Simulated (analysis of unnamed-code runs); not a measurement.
# Polaron hop: hole on O in BaMnO₃

In BaMnO₃ (P6₃mc) one electron was removed, and the hole traps itself on an O atom with the lattice distorted round it. The picture follows the energy (PBEsol+U, 60 atoms) while all atoms move in a straight line from the structure with the hole on one atom to that with it on another, 2.8 Å away, keeping the lowest state found at each point.

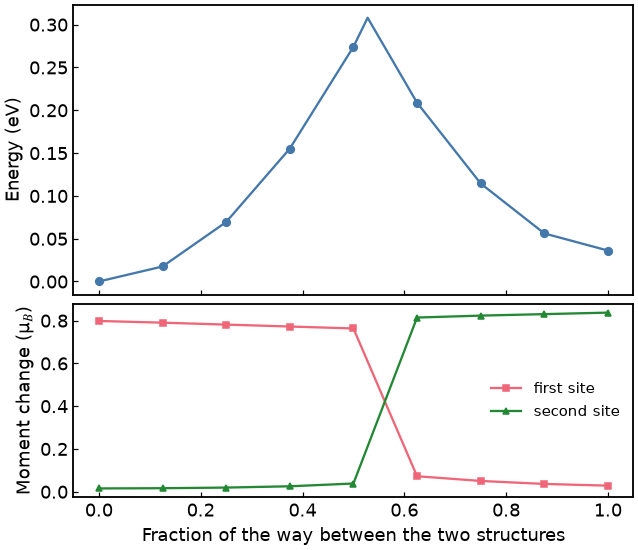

The energy rises to about 0.31 eV, where the state with the hole on the first atom crosses that with it on the second, 0.53 of the way along and the end lies 0.04 eV above the start. At the start the hole sits on the first O atom, whose moment differs from that in the host by 0.80 μB; at the end it sits on the second. The straight line between the structures isn't the lowest path, and only a few of its points were run, so this is a rough figure for the barrier. Both the trapping and the barrier depend on the U that was chosen.

Unless a measurement is named, the values are calculated.

Measured cost of this study's runs, whether or not they are used above (PBEsol+U, spin-polarised, BaMnO3, 60 atoms, k-mesh 1×1×1, cutoff 420 eV), all on 8 threads of Arm Neoverse V2, shared host:

| run | charge | runs | wall time |
| --- | --- | --- | --- |
| relaxation of atoms | 0 | 1 | 36 s |
| relaxation of atoms | +1 | 2 | 1.9 to 2 min each |
| SCF, from a saved state | +1 | 10 | 15 to 18 s each |
| SCF | +1 | 1 | 22 s |

Each time is that of one step. Some steps read the files of earlier runs, which need not all be listed here.
